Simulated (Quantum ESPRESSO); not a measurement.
# Moments of KMnF3 from a parallel start, part 2 of 2

Does KMnF3 keep a moment from a parallel start?

Quantum ESPRESSO 7.5; PBE with U = 5 eV on Mn d (ortho-atomic projectors); plane waves with GBRV 1.5 PBE potentials, no spin-orbit coupling.

So far, absolute magnetization (μB): step 2 (run 1 (ferro +)) 5.01.

### Step 3. Run 2 (no spin polarisation)

Contents of pw.in:

```
&CONTROL
  calculation = 'scf'
  prefix = 'pwscf'
  outdir = './tmp'
  pseudo_dir = './pseudo'
  disk_io = 'nowf'
/
&SYSTEM
  ibrav = 0
  celldm(1) = 8
  nat = 5
  ntyp = 3
  ecutwfc = 40
  ecutrho = 280
  nbnd = 32
  occupations = 'smearing'
  smearing = 'fd'
  degauss = 0.00999582
/
&ELECTRONS
  conv_thr = 1d-08
  electron_maxstep = 150
  mixing_beta = 0.3
/
ATOMIC_SPECIES
K      39.0983 k_pbe_v1.4.uspp.F.UPF
Mn     54.9380 mn_pbe_v1.5.uspp.F.UPF
F      18.9984 f_pbe_v1.4.uspp.F.UPF
CELL_PARAMETERS alat
   0.9895787067368    0.0000000000000    0.0000000000000
   0.0000000000000    0.9895787067368    0.0000000000000
   0.0000000000000    0.0000000000000    0.9895787067368
ATOMIC_POSITIONS crystal
K       0.5000000000    0.5000000000    0.5000000000
Mn      0.0000000000    0.0000000000    0.0000000000
F       0.5000000000    0.0000000000    0.0000000000
F       0.0000000000    0.5000000000    0.0000000000
F       0.0000000000    0.0000000000    0.5000000000
K_POINTS automatic
6 6 6 0 0 0
HUBBARD {ortho-atomic}
U Mn-3d 5.0000
```

Run with:

```sh
> OMP_NUM_THREADS=1 mpirun -n 2 pw.x -nk 2 -in pw.in > pw.out
```

The program printed:

```text
[banner, memory and clock lines left out]
Program PWSCF v.7.5 starts

     Message from routine setup:
     using ibrav=0 with symmetry is DISCOURAGED, use correct ibrav instead

     bravais-lattice index     =            0
     lattice parameter (alat)  =       8.0000  a.u.
     unit-cell volume          =     496.1591 (a.u.)^3
     number of atoms/cell      =            5
     number of atomic types    =            3
     number of electrons       =        45.00
     number of Kohn-Sham states=           32
     kinetic-energy cutoff     =      40.0000  Ry
     charge density cutoff     =     280.0000  Ry
     scf convergence threshold =      1.0E-08
     mixing beta               =       0.3000
     number of iterations used =            8  plain     mixing
     Exchange-correlation=  SLA  PW   PBX  PBC
                           (   1   4   3   4   0   0   0)
     Hubbard projectors: ortho-atomic
     Hubbard parameters of DFT+U (Dudarev formulation) in eV:
     U(Mn-3d) =  5.0000

     Internal variables: lda_plus_u =T, lda_plus_u_kind = 0

     Internal variables: orbital_resolved =F, hub_pot_fix =F, apply_U = F

     celldm(1)=   8.000000  celldm(2)=   0.000000  celldm(3)=   0.000000
     celldm(4)=   0.000000  celldm(5)=   0.000000  celldm(6)=   0.000000

     crystal axes: (cart. coord. in units of alat)
               a(1) = (   0.989579   0.000000   0.000000 )
               a(2) = (   0.000000   0.989579   0.000000 )
               a(3) = (   0.000000   0.000000   0.989579 )

     reciprocal axes: (cart. coord. in units 2 pi/alat)
               b(1) = (  1.010531  0.000000  0.000000 )
               b(2) = (  0.000000  1.010531  0.000000 )
               b(3) = (  0.000000  0.000000  1.010531 )

     PseudoPot. # 1 for K  read from file:
     k_pbe_v1.4.uspp.F.UPF
     Pseudo is Ultrasoft + core correction, Zval =  9.0

     PseudoPot. # 2 for Mn read from file:
     mn_pbe_v1.5.uspp.F.UPF
     Pseudo is Ultrasoft + core correction, Zval = 15.0

     PseudoPot. # 3 for F  read from file:
     f_pbe_v1.4.uspp.F.UPF
     Pseudo is Ultrasoft, Zval =  7.0

     atomic species   valence    mass     pseudopotential
     K                 9.00    39.09830     K ( 1.00)
     Mn               15.00    54.93800     Mn( 1.00)
     F                 7.00    18.99840     F ( 1.00)

     48 Sym. Ops., with inversion, found

   Cartesian axes

     site n.     atom                  positions (alat units)
         1        K      tau(   1) = (   0.4947894   0.4947894   0.4947894  )
         2        Mn     tau(   2) = (   0.0000000   0.0000000   0.0000000  )
         3        F      tau(   3) = (   0.4947894   0.0000000   0.0000000  )
         4        F      tau(   4) = (   0.0000000   0.4947894   0.0000000  )
         5        F      tau(   5) = (   0.0000000   0.0000000   0.4947894  )

     number of k points=    20  Fermi-Dirac smearing, width (Ry)=  0.0100
                       cart. coord. in units 2pi/alat
        k(    1) = (   0.0000000   0.0000000   0.0000000), wk =   0.0092593
        k(    2) = (   0.0000000   0.0000000   0.1684218), wk =   0.0555556
        k(    3) = (   0.0000000   0.0000000   0.3368437), wk =   0.0555556
        k(    4) = (   0.0000000   0.0000000  -0.5052655), wk =   0.0277778
        k(    5) = (   0.0000000   0.1684218   0.1684218), wk =   0.1111111
        [... 15 further k-points ...]

     Dense  grid:    39127 G-vectors     FFT dimensions: (  45,  45,  45)

     Smooth grid:    17071 G-vectors     FFT dimensions: (  32,  32,  32)

     Check: negative core charge=   -0.000025

     Initial potential from superposition of free atoms

     starting charge      43.9965, renormalised to      45.0000

     STARTING HUBBARD OCCUPATIONS:

     =================== HUBBARD OCCUPATIONS ===================
     ------------------------ ATOM    2 ------------------------
     Tr[ns(  2)] =   5.00000
     [... lines left out ...]
     Number of occupied Hubbard levels =    5.0000

     Atomic wfc used for Hubbard projectors are orthogonalized

     Starting wfcs are   33 randomized atomic wfcs

     Self-consistent Calculation

     iteration #  1     ecut=    40.00 Ry     beta= 0.30
     Davidson diagonalization with overlap
     ethr =  1.00E-02,  avg # of iterations =  6.6

     =================== HUBBARD OCCUPATIONS ===================
     ------------------------ ATOM    2 ------------------------
     Tr[ns(  2)] =   5.13956
     [... lines left out ...]
     Number of occupied Hubbard levels =    5.1396

     total energy              =    -413.93899610 Ry
     estimated scf accuracy    <       0.62742073 Ry

     iteration #  2     ecut=    40.00 Ry     beta= 0.30
     Davidson diagonalization with overlap
     ethr =  1.39E-03,  avg # of iterations =  2.5

     total energy              =    -414.09965957 Ry
     estimated scf accuracy    <       0.07741927 Ry

     [... further iterations left out ...]

     iteration # 10     ecut=    40.00 Ry     beta= 0.30
     Davidson diagonalization with overlap
     ethr =  6.17E-11,  avg # of iterations =  4.2

     total energy              =    -414.10463076 Ry
     estimated scf accuracy    <       0.00000002 Ry

     iteration # 11     ecut=    40.00 Ry     beta= 0.30
     Davidson diagonalization with overlap
     ethr =  5.53E-11,  avg # of iterations =  2.7

     End of self-consistent calculation

     =================== HUBBARD OCCUPATIONS ===================
     ------------------------ ATOM    2 ------------------------
     Tr[ns(  2)] =   5.47375
     [... lines left out ...]
     Number of occupied Hubbard levels =    5.4737
     [... lines left out ...]
     the Fermi energy is     5.4795 ev

!    total energy              =    -414.10463192 Ry
     estimated scf accuracy    <          9.1E-10 Ry
     smearing contrib. (-TS)   =      -0.02066341 Ry
     internal energy E=F+TS    =    -414.08396850 Ry

     The total energy is F=E-TS. E is the sum of the following terms:
     one-electron contribution =    -247.62310646 Ry
     hartree contribution      =     143.82910088 Ry
     xc contribution           =     -63.69962847 Ry
     ewald contribution        =    -246.78561166 Ry
     Hubbard energy            =       0.19527721 Ry

     convergence has been achieved in  11 iterations
```

It took 7.4 s on 2 MPI ranks of AMD EPYC 9B45 (Zen 5), shared host; peak memory 0.21 GiB.

Read from the output:

```yaml
smearing_term_ts: 0.2811 eV
final_state: non-magnetic (no spin polarisation)
```

### Step 4. What a mistake does

One input was spoiled on purpose, to see how the program answers.

Edit pw.in of step 3 so:

```diff
@@ -9,3 +9,2 @@
   ibrav = 0
-  celldm(1) = 8
   nat = 5
@@ -14,3 +13,3 @@
   ecutrho = 280
-  nbnd = 32
+  nbnd = 34
   occupations = 'smearing'
@@ -18,2 +17,6 @@
   degauss = 0.00999582
+  nspin = 2
+  starting_magnetization(1) = 0
+  starting_magnetization(2) = 0.3
+  starting_magnetization(3) = 0
 /
@@ -21,3 +24,3 @@
   conv_thr = 1d-08
-  electron_maxstep = 150
+  electron_maxstep = 4
   mixing_beta = 0.3
@@ -28,6 +31,6 @@
 F      18.9984 f_pbe_v1.4.uspp.F.UPF
-CELL_PARAMETERS alat
-   0.9895787067368    0.0000000000000    0.0000000000000
-   0.0000000000000    0.9895787067368    0.0000000000000
-   0.0000000000000    0.0000000000000    0.9895787067368
+CELL_PARAMETERS angstrom
+   4.1893000000    0.0000000000    0.0000000000
+   0.0000000000    4.1893000000    0.0000000000
+   0.0000000000    0.0000000000    4.1893000000
 ATOMIC_POSITIONS crystal
```

The program printed:

```text
     [... lines left out ...]
Program PWSCF v.7.5 starts
     [... lines left out ...]
     number of atoms/cell      =            5
     [... lines left out ...]
     number of electrons       =        45.00
     number of Kohn-Sham states=           34
     kinetic-energy cutoff     =      40.0000  Ry
     charge density cutoff     =     280.0000  Ry
     scf convergence threshold =      1.0E-08
     [... lines left out ...]
     48 Sym. Ops., with inversion, found
     [... lines left out ...]
     number of k points=    20  Fermi-Dirac smearing, width (Ry)=  0.0100
     [... lines left out ...]
     iteration #  4     ecut=    40.00 Ry     beta= 0.30
     [... lines left out ...]
     estimated scf accuracy    <       0.00153846 Ry
     total magnetization       =     5.00 Bohr mag/cell
     absolute magnetization    =     5.00 Bohr mag/cell
     [... lines left out ...]
     convergence NOT achieved after   4 iterations: stopping
[key lines of the parts left out:]
total energy              =    -414.47199967 Ry
```

It took 6.8 s on 2 MPI ranks; peak memory 0.25 GiB.

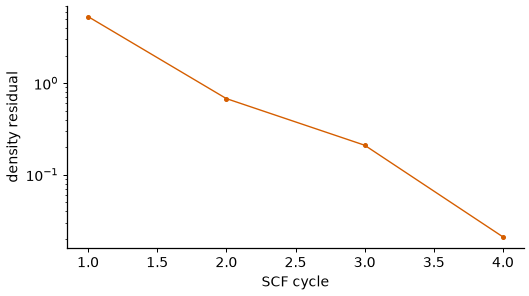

Residual by cycle in this run.

No converged result was reached; the numbers in the log don't describe the system.

After 4 cycles the residual stands at 0.021. The cap of 4 cycles in the input ended the loop.

The fault put into the input: too few SCF iterations.

### Step 5. The states side by side

An order is kept where moments of 0.15 μB or more survive with the typed signs; meshes match where a doubled cell samples the same k points as the first cell.

Orders:

| start | final state | typed order kept | energy over the lowest (meV a seeded atom) | largest site moment (μB) | net moment (μB a cell of the first run) | mesh matched | CPU time (s) |
| --- | --- | --- | --- | --- | --- | --- | --- |
| ferro + | ferromagnetic | yes | 0 | 4.239 | 5 | yes | 27.49 |
| no spin polarisation | non-magnetic | - | 5001 | 0 | 0 | yes | 14.5 |

### Step 6. Occupations of the corrected shells in the lowest state

Occupations of the Hubbard shells:

| block | type | shell | spin | electrons | occupation numbers |
| --- | --- | --- | --- | --- | --- |
| 2 | Mn | 3d | up | 4.988 | 0.995 0.995 0.999 0.999 0.999 |
| 2 | Mn | 3d | down | 0.1993 | 0.022 0.022 0.022 0.067 0.067 |

### Step 7. Summary of results

```
state found                              : ferromagnetic (from ferro +)
largest site moment                      : 4.24 μB
state without moments (under the same U) : 5001 meV a seeded atom higher
```

What this shows: Under a U the spinless run pays the Hubbard penalty of a partly filled shell, so its energy overstates what forming the moments gains. No opposed start was run, so this says nothing of the order that the crystal takes. Energies are free energies at an electronic temperature of 1580 K, which lowers moments and differences where the moments are itinerant.

[Logs and program files are shortened in this print: banners, set-up blocks, solver, clock and traceback lines can be left out without a mark of their own.]

[Logs are printed without paths, hosts, clocks, repeated set-up lines and the standing remarks that a program may print on its own settings, such as how far it seeks lower states.]

[Hosts, paths, dates, database ids (printed as entryN), source tags and the programs' standing remarks are cut or masked in the printed files.]

[Where a cell is said to come from a database of computed structures, the database is the Materials Project.]
